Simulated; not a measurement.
The crystal is ZnS2 (Pa-3).

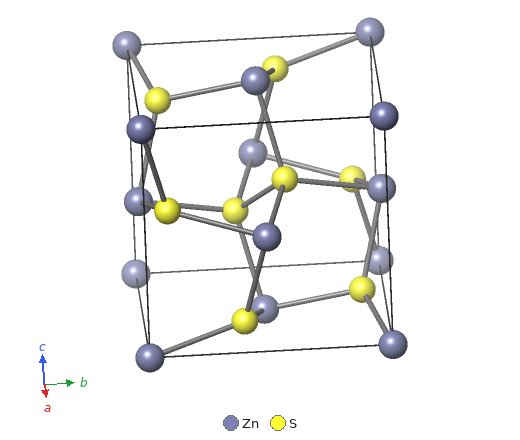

The structure (zinc blue, sulfur yellow). Bonds to atoms that aren't drawn are left out. Some periodic images of atoms are drawn too.

Symmetry: Pa-3, No. 205, cubic system. The conventional cell has a = 5.945 Å, b = 5.945 Å, c = 5.945 Å, α = 90.00°, β = 90.00°, γ = 90.00°. Nearest to Zn lie 6 S at 2.52 Å. Nearest to S lie 1 S at 2.06 Å and 3 Zn at 2.52 Å. Farther neighbours and most contacts between anions are not listed.

```
Zn S
1.0
     5.94543    0.00000    0.00000
     0.00000    5.94543    0.00000
     0.00000    0.00000    5.94543
Zn S
4 8
Direct
  0.50000 0.50000 0.00000
  0.50000 0.00000 0.50000
  0.00000 0.50000 0.50000
  0.00000 0.00000 0.00000
  0.10025 0.89975 0.39975
  0.89975 0.39975 0.10025
  0.39975 0.10025 0.89975
  0.60025 0.60025 0.60025
  0.89975 0.10025 0.60025
  0.10025 0.60025 0.89975
  0.60025 0.89975 0.10025
  0.39975 0.39975 0.39975
```

The cell and positions are those that the Materials Project relaxed with its own functionals (PBE, PBE+U or r2SCAN), kept fixed. At the settings of the band run the largest force is still 0.23 eV/Å. PAW set soft_2, made with PBE.

Gaps computed with an electronic-structure code without a self-energy: LDA 1.26 eV, r2SCAN 1.83 eV and HSE06 2.52 eV.

Q: Estimate the G0W0@LDA gap with 2×2×2 mesh, 965 empty bands, screening to 160 eV, default PAW files.

About 2.71 eV: on its mesh the run moves the gap from 1.63 eV by +1.08 eV. A band edge moves to another state on the way. Among the scalar-relativistic levels given, HSE06 is nearest (−0.19 eV). Bands and cutoff are finite, so the gap is not at the basis limit. The miss can reach some tenths of an eV and take either sign; the mesh is an error of its own. The 2×2×2 mesh is coarse for this cell (its supercell is 12 Å along the shortest edge). The RPA ε∞ on it, from the LDA start, is 9.64; such meshes misread the long-range screening, most where the gap is narrow.

Wall times in the study that this comes from, which may hold more runs than are used here (ZnS2, 12 atoms), all on 1 × NVIDIA GB200 (shared by up to 2 runs) with 24 threads of Arm Neoverse V2, shared host:

| run | level | k-mesh | cutoff | empty bands | screening cutoff | frequencies | wall time |
| --- | --- | --- | --- | --- | --- | --- | --- |
| SCF and bands | LDA | 4×4×4 | 420 eV | – | – | – | 1.2 s |
| G0W0 | LDA | 2×2×2 | 420 eV | 965 | 160 eV | contour deformation | 4.6 s |
| SCF and bands | HSE06 | 4×4×4 | 420 eV | – | – | – | 9.2 s |
| SCF and bands | r2SCAN | 4×4×4 | 500 eV | – | – | – | 1.7 s |

[Paths, hosts, dates, memory and timing lines, banners, echoed tables and standing remarks are left out of the program output.]

[Logs are printed without paths, hosts, clocks, repeated set-up lines and the standing remarks that a program may print on its own settings, such as how far it seeks lower states.]

[Runs of the session that timed out or met a known fault of the program may be left out.]

[Cells called generated may have been cut or substituted from an entry of the Crystallography Open Database or the Materials Project.]

[Hosts, paths, dates, database ids (printed as entryN), source tags and the programs' standing remarks are cut or masked in the printed files.]
